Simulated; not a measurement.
**Run report: MoS$_{2}$, geometry relaxation (part 1 of 2)**

System: MoS$_{2}$ (P6₃/mmc, 6 atoms in the cell).
Method: DFT, r2SCAN, plane-wave PAW, default files, scalar-relativistic, spin-polarised.

The structure derives from an entry of the Crystallography Open Database. It belongs to a series of runs on one base structure; here: functional r2SCAN, ions relaxed at fixed cell. Figures and captions count atoms from 1; the log counts them from 0 in places.

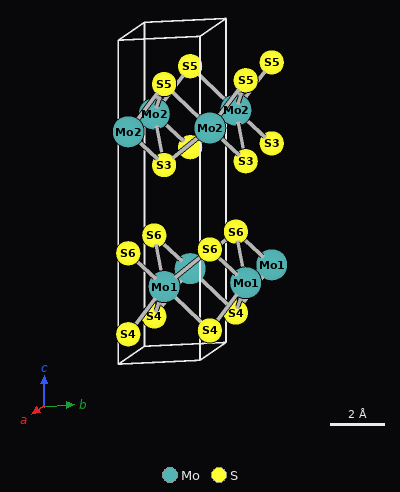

*The starting structure (ball-and-stick view of the cell of the calculation, repeated 2 × 2 × 1, seen slightly off an axis; atoms are numbered from 1 in the order of the input).*

Near neighbours in the crystal (not all of them lie inside the picture): Mo has 6 S at 2.40 Å; S has 3 Mo at 2.40 Å.

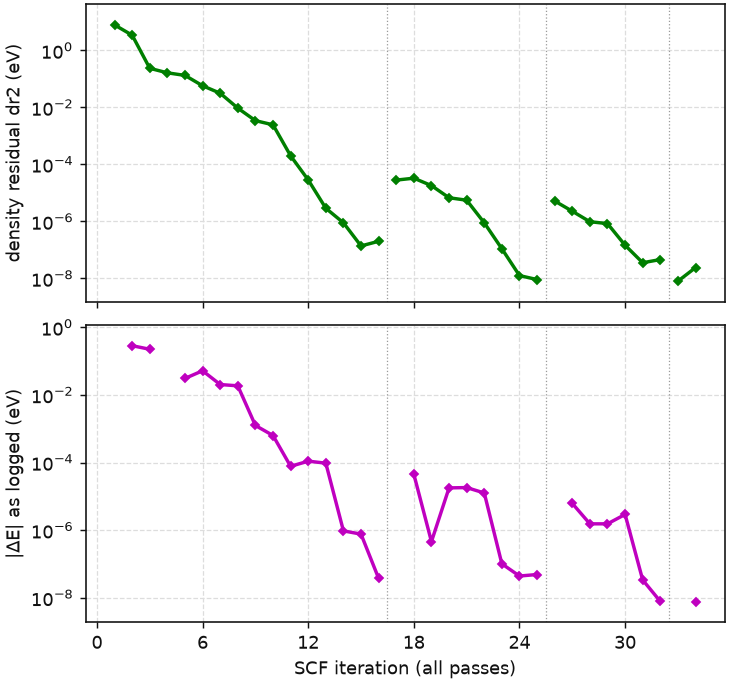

*Convergence of the self-consistent field: density residual dr2 and size of the energy change against the SCF iteration. Dotted lines part the SCF passes that the log prints in full.*

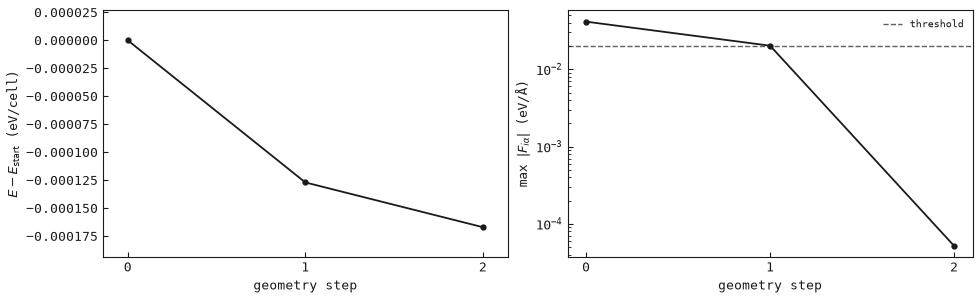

*Progress of the relaxation, step by step (the first geometry is step 0 here and step 1 in the log).*

Over 2 geometry steps the energy falls by 0.2 meV per cell of the calculation. The largest force component goes from 0.041 to under 0.0001 eV/Å. No atom moves by more than 0.005 Å. The lattice vectors keep their values. The space group stays P6_3/mmc (No. 194). (Atoms are counted from 1 in the order of the input.)

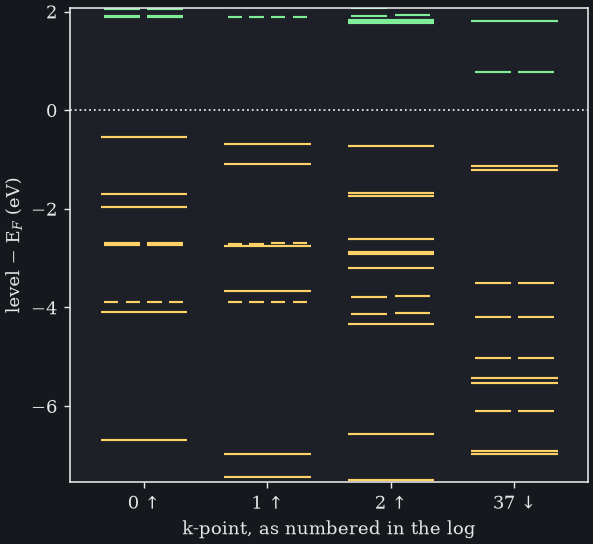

*Kohn–Sham levels near the Fermi level (dotted) at the few k-points that the log prints; levels within 0.02 eV of each other stand side by side.*

Among these points the highest filled and lowest empty levels are 1.32 eV apart; the gap on the full mesh, 1.11 eV, has an edge at a point that isn't printed.

The input that produced these results follows, with the program's output.

## Input
```yaml
crystal:
  lattice:
    - [3.14, 0.0, 0.0]
    - [-1.57, 2.7193197679, 0.0]
    - [0.0, 0.0, 12.53]
  atoms:
    - { symbol: Mo, position: [0.3333333333, 0.6666666667, 0.25], spin: 2.0 }
    - { symbol: Mo, position: [0.6666666667, 0.3333333333, 0.75], spin: 2.0 }
    - { symbol: S, position: [0.3333333333, 0.6666666667, 0.625] }
    - { symbol: S, position: [0.6666666667, 0.3333333333, 0.125] }
    - { symbol: S, position: [0.3333333333, 0.6666666667, 0.875] }
    - { symbol: S, position: [0.6666666667, 0.3333333333, 0.375] }
magnetization:
  spin_polarized: true
kpoints:
  mp_grid: { grid: [12, 12, 3] }
scf:
  occupations: { method: fermi_dirac, width: 0.01 }
hamiltonian:
  xc: r2scan
  pseudopotentials: { kind: paw }
output:
  forces: true
  stress: true
  populations: true
  efg:
    quadrupole_moments_barn: { Mo: -0.022, S: -0.0694 }
    contact_densities: true
relax:
  f_tol: 0.02
  max_steps: 60
```

Launched with:
```bash
dft run input.yaml --threads 1 --pin off --max-ram 3072MiB --backend cpu --events-out ev --progress --plain --runs-dir out
```

## The program's output
```
Warning: output.stress: scf.convergence.dr2_threshold = 1e-7 eV (the SCF's general default) is looser than the 6e-10 eV advised for a printed stress (1e-10 eV for each atom of the cell: 6). What an SCF threshold leaves in a stress goes as its square root, and in the free energy as the threshold itself, and one threshold admits the most on a small cell: of the crystals measured, under no hybrid functional and no lock of the moments, on runs that ended without the residual-converged pass, on stresses that held no estimate of that error, the worst erred by over 100 MPa in a component at 1e-7 eV an atom and by under 5 at 1e-10. Every solve of this run answers to scf.convergence.dr2_threshold, and the tensor of one is reported: a single SCF on the reported geometry and on this run's grids (its basis.xc_grid and basis.ecutrho_ratio typed), with scf.convergence.dr2_threshold at 6e-10 eV or tighter, prints it and tightens no other solve. Else set scf.convergence.dr2_threshold to 6e-10 eV or tighter. The threshold is an SCF's pass mark: one that does not reach it within its budget of iterations ends unconverged, or closes short of it on a stop that the run arms, and scf.convergence.dr2_threshold's page says what that costs each kind of run
Mo: output.efg is read without spin–orbit coupling, which moves field gradients at and beside such atoms by some per cent and up to a factor of two; PAW files take it under magnetization.noncollinear and magnetization.spin_orbit
Engine: dft, aarch64-unknown-linux-gnu
Pseudopotentials: kind: paw
Pseudopotential: Mo, paw, valence charge 14, recommended cutoff 500 eV (meta_gga), Mo.paw
Pseudopotential: S, paw, valence charge 6, recommended cutoff 500 eV (meta_gga), S.paw
Functional definition: r2SCAN
  parameter k0 = 0.174
  parameter k1 = 0.065
  parameter a1 = 4.9479
  exchange = r2scan_x(k0 = k0, k1 = k1, a1 = a1)
  correlation = r2scan_c
Crystal: 6 atoms, lattice volume = 106.989 Å³
Basis set: ecut = 500 eV, 2697 PW (Γ), exchange–correlation on 96×96×384 points (64 copies of the dense FFT grid, shifted against one another)
Bands: 34, of which v1, the nominal top of the filled ones, is band 26 counted from 1 (25 counted from 0)
Symmetry: 24 space group operations
Space group: P63/mmc (ITA 194), of the structure as read, at distance tolerance 4.7e-5 Å
Magnetic group: BNS 194.263 (UNI 1493), of the structure as read, at distance tolerance 4.7e-5 Å
k-points: 38 of 432
Non-local potential: Mo, projectors of the file, l = 0: 3, l = 1: 2, l = 2: 2, l = 3: 1
Non-local potential: S, projectors of the file, l = 0: 2, l = 1: 2, l = 2: 2
PAW form: soft (Blöchl's): semilocal exchange-correlation on the pseudo side does not see the compensation charge
PAW frozen core: Mo, regenerated for the run's functional (the file was generated under x = pbe(κ = 0.804, μ = 0.2195149727645171), c = pbe(β = 0.06672455060314922))
PAW frozen core: S, regenerated for the run's functional (the file was generated under x = pbe(κ = 0.804, μ = 0.2195149727645171), c = pbe(β = 0.06672455060314922))
PAW one-centre angular grid: Mo, 590 points (default); XC on 160 Gauss nodes
PAW one-centre angular grid: S, 302 points (default); XC on 160 Gauss nodes
Initial density: superposition of atomic densities (chi_scale 0.1, normalization cell)
Starting moments: Σ|m| = 4 μB on 2 of 6 sites
Initial wavefunctions: pseudopotential atomic-orbital guess
Functional: x = r2scan, c = r2scan; τ floored in thin density (d = 2e-4 eV/Å³)
SCF iter   1: F=—  HF=-13563.777816 eV  |F-HF|=—  |Δ(HF+E_count)|=         —  Δρ=5.90e-2 (↑5.90e-2 ↓3.32e-2)  dr2=7.86e0  dr2_τ=2.26e-1  dr2_m=9.09e-1  M=0.148 μB ∫|m|=2.108 μB  β_m=0.31  ethr=3.10e-3  ⟨swp⟩=7.6  Hψ=11978  notcnv=0
Mixer restart at iter 1: flushing history
preconditioner: auto → Kerker (q_TF=auto, 2.419 Å⁻¹)  [metal: Δε(μ)=0.021 eV  Ē_g=9.255 eV  σ=0.010 eV  W_gap=0.40  n_scr=26 (ndim 8)  ℏωp=21.5 eV  f_vac=0.003  D(μ)=1.11/eV (n_scr^D=4)]
spin=Collinear: Kerker preconditioning applied to the charge; magnetization (m = ρ↑ − ρ↓) channel mixes plain (no charge-response kernel on spin).
SCF iter   2: F=—  HF=-13563.491660 eV  |F-HF|=—  |Δ(HF+E_count)|=   2.86e-1  Δρ=4.18e-2 (↑4.18e-2 ↓2.38e-2)  dr2=3.43e0  dr2_τ=1.78e-2  dr2_m=5.04e-1  M=0.039 μB ∫|m|=1.889 μB  β_m=0.30  ethr=3.10e-3  ⟨swp⟩=3.5  Hψ=5559  notcnv=0  defer=178  κ⁻¹=1.0e0(r=1)
SCF iter   3: F=—  HF=-13563.715664 eV  |F-HF|=—  |Δ(HF+E_count)|=   2.24e-1  Δρ=1.24e-2 (↑1.24e-2 ↓1.16e-2)  dr2=2.36e-1  dr2_τ=5.39e-3  dr2_m=7.73e-2  M=0.000 μB ∫|m|=1.288 μB  β_m=0.30  ethr=3.10e-3  ⟨swp⟩=3.0  Hψ=5219  notcnv=0  defer=178  κ⁻¹=4.9e-2(r=2)
SCF iter   4: F=—  HF=-13564.186482 eV  |F-HF|=—  |Δ(HF+E_count)|=         —  Δρ=1.26e-2 (↑1.20e-2 ↓1.26e-2)  dr2=1.64e-1  dr2_τ=4.67e-3  dr2_m=1.13e-1  M=0.000 μB ∫|m|=0.568 μB  β_m=0.30  ethr=4.53e-4  ⟨swp⟩=1.8  Hψ=3443  notcnv=0  defer=179  κ⁻¹=4.9e-2(r=2)
SCF iter   5: F=—  HF=-13564.217243 eV  |F-HF|=—  |Δ(HF+E_count)|=   3.08e-2  Δρ=9.97e-3 (↑8.73e-3 ↓9.97e-3)  dr2=1.33e-1  dr2_τ=1.10e-3  dr2_m=6.54e-2  M=0.000 μB ∫|m|=0.462 μB  β_m=0.41  ethr=3.16e-4  ⟨swp⟩=1.0  Hψ=2585  notcnv=0  defer=187  κ⁻¹=2.6e-3(r=3)
SCF iter   6: F=—  HF=-13564.269139 eV  |F-HF|=—  |Δ(HF+E_count)|=   5.19e-2  Δρ=2.19e-3 (↑1.58e-3 ↓2.19e-3)  dr2=5.77e-2  dr2_τ=6.71e-5  dr2_m=1.04e-3  M=0.000 μB ∫|m|=0.092 μB  β_m=0.30  ethr=2.55e-4  ⟨swp⟩=2.5  Hψ=4803  notcnv=0  defer=187  κ⁻¹=3.4e-4(r=4)
SCF iter   7: F=—  HF=-13564.248843 eV  |F-HF|=—  |Δ(HF+E_count)|=   2.03e-2  Δρ=1.88e-3 (↑1.61e-3 ↓1.88e-3)  dr2=3.15e-2  dr2_τ=1.57e-4  dr2_m=3.53e-4  M=0.000 μB ∫|m|=0.013 μB  β_m=0.39  ethr=1.11e-4  ⟨swp⟩=2.3  Hψ=3562  notcnv=0  defer=185  κ⁻¹=3.4e-4(r=5)
SCF iter   8: F=—  HF=-13564.267475 eV  |F-HF|=—  |Δ(HF+E_count)|=   1.86e-2  Δρ=1.65e-3 (↑7.22e-4 ↓1.65e-3)  dr2=9.48e-3  dr2_τ=9.36e-5  dr2_m=3.60e-4  M=0.000 μB ∫|m|=0.043 μB  β_m=0.32  ethr=6.06e-5  ⟨swp⟩=2.1  Hψ=4465  notcnv=0  defer=185  κ⁻¹=1.0e-5(r=6)
SCF iter   9: F=—  HF=-13564.268725 eV  |F-HF|=—  |Δ(HF+E_count)|=   1.25e-3  Δρ=9.73e-4 (↑7.15e-4 ↓9.73e-4)  dr2=3.44e-3  dr2_τ=1.71e-5  dr2_m=1.45e-4  M=0.000 μB ∫|m|=0.019 μB  β_m=0.30  ethr=1.82e-5  ⟨swp⟩=2.4  Hψ=3759  notcnv=0  defer=185  κ⁻¹=8.8e-6(r=7)
SCF iter  10: F=—  HF=-13564.268094 eV  |F-HF|=—  |Δ(HF+E_count)|=   6.31e-4  Δρ=4.85e-4 (↑3.93e-4 ↓4.85e-4)  dr2=2.46e-3  dr2_τ=2.31e-5  dr2_m=1.69e-5  M=0.000 μB ∫|m|=0.009 μB  β_m=0.32  ethr=6.62e-6  ⟨swp⟩=3.0  Hψ=4797  notcnv=0  defer=185  κ⁻¹=3.4e-6(r=8)
SCF iter  11: F=—  HF=-13564.268171 eV  |F-HF|=—  |Δ(HF+E_count)|=   7.73e-5  Δρ=2.02e-4 (↑2.02e-4 ↓1.76e-4)  dr2=2.01e-4  dr2_τ=2.08e-6  dr2_m=1.00e-5  M=0.000 μB ∫|m|=0.005 μB  β_m=0.30  ethr=4.74e-6  ⟨swp⟩=2.1  Hψ=3815  notcnv=0  defer=185  κ⁻¹=1.2e-6(r=8)
SCF iter  12: F=—  HF=-13564.268281 eV  |F-HF|=—  |Δ(HF+E_count)|=   1.10e-4  Δρ=1.00e-4 (↑1.00e-4 ↓9.60e-5)  dr2=2.86e-5  dr2_τ=7.94e-7  dr2_m=3.27e-6  M=0.000 μB ∫|m|=0.004 μB  β_m=0.30  ethr=3.87e-7  ⟨swp⟩=2.0  Hψ=3551  notcnv=0  defer=185  κ⁻¹=1.9e-5(r=8)
SCF iter  13: F=—  HF=-13564.268377 eV  |F-HF|=—  |Δ(HF+E_count)|=   9.59e-5  Δρ=5.23e-5 (↑4.61e-5 ↓5.23e-5)  dr2=2.90e-6  dr2_τ=9.03e-8  dr2_m=1.11e-6  M=0.000 μB ∫|m|=0.003 μB  β_m=0.30  ethr=5.50e-8  ⟨swp⟩=2.5  Hψ=4627  notcnv=0  defer=185  κ⁻¹=4.9e-6(r=8)
SCF iter  14: F=—  HF=-13564.268378 eV  |F-HF|=—  |Δ(HF+E_count)|=   9.52e-7  Δρ=2.20e-5 (↑2.20e-5 ↓1.71e-5)  dr2=8.94e-7  dr2_τ=6.96e-8  dr2_m=2.40e-7  M=0.000 μB ∫|m|=0.001 μB  β_m=0.30  ethr=5.57e-9  ⟨swp⟩=2.0  Hψ=4568  notcnv=0  defer=185  κ⁻¹=3.3e-6(r=8)
SCF iter  15: F=—  HF=-13564.268379 eV  |F-HF|=—  |Δ(HF+E_count)|=   7.64e-7  Δρ=7.70e-6 (↑7.52e-6 ↓7.70e-6)  dr2=1.38e-7  dr2_τ=2.27e-9  dr2_m=1.45e-8  M=0.000 μB ∫|m|=0.000 μB  β_m=0.30  ethr=1.72e-9  ⟨swp⟩=2.0  Hψ=4560  notcnv=0  defer=185  κ⁻¹=3.4e-7(r=8)
SCF iter  16: F=-13564.268379 eV  HF=-13564.268379 eV  |F-HF|=1.50e-7  |Δ(HF+E_count)|=   3.75e-8  Δρ=4.65e-6 (↑4.65e-6 ↓4.57e-6)  dr2=2.01e-7  dr2_τ=2.97e-9  dr2_m=1.42e-9  M=0.000 μB ∫|m|=0.000 μB  ethr=2.65e-10  ⟨swp⟩=1.0  Hψ=6657  notcnv=0
WARN: the starting moments were not kept: the SCF closed with an absolute magnetisation of 7.4e-5 μB, where they sum to 4 μB in size (2 sites). That is at most 0.1 of that sum. Measured as dr2_m measures the in/out step, that magnetisation stands 3.2e-10 eV from none, at or under the dr2_threshold of 1.0e-5 eV: it is no larger than a step whose dr2_m would equal this threshold. The system may hold no moment; this SCF shows only that its start led to no more than that. To try another start: raise the starting moments (crystal.atoms[].spin, magnetization.per_species, magnetization.initial_magnetization, or on a non-collinear deck that types none of these the spinor_matrix: blocks that start its atoms; where the total moment is fixed, keep their sum and leave initial_magnetization as it is; typed ones take the place of any that the run laid by itself, positive ones on a crystal's lanthanoids without a Hubbard term where scf.initial_density.shell_occupations: [] is typed) or, if the notice of its spin-set hold's release reads "site moments contracting" or "site moments show no strong build", lengthen the hold (scf.mixing.spin_hold: { on: { confirm: 4 } }). Each may lead to a state that holds a moment. A second SCF, from the converged charge density, with the starting moments and any scf.initial_density.shell_occupations laid on it anew, would have followed, and was not run: the deck does not ask for one (magnetization.retry_lost_moments is false, the default). To let it run, set magnetization.retry_lost_moments: true and run the deck again, where that key's refused combinations let it; where memory then withholds it, that run's warning says so.
SCF 1 converged in 16 iterations: F = -13564.268379 eV  dr2 = 2.01e-7
  greatest PAW one-centre occupation: 0.996 electrons in one spin orbital (limit 2), on the Mo atom at site 1 (counted from 0), in its partial waves of l = 0
relax step   1: F+E_penalty+E_count = -13564.26837864 eV  Δ(F+E_penalty+E_count) = +0.000e0 eV  max|allowed force component| = 4.128e-2 eV/Å  Δτ_max = 0.0000 Å  (16 SCF iters, dr2 threshold 1.00e-5 eV, accepted)
Initial density: handed on by an earlier stage of this run
Starting moments: Σ|m| = 4 μB on 2 of 6 sites; this step starts from the density that it was given
Initial wavefunctions: those handed on with the density
iter 1 solved again at ethr=1.04e-7 eV; its pass at ethr=3.10e-3 eV (dr2=5.41e-5 eV) is discarded
```

Time and hardware: the run behind this (6 atoms in its input) took 4.7 min (wall time) on one thread of Arm Neoverse N1, with a peak memory of 0.88 GiB. The host was shared with other jobs. The program was a development build.
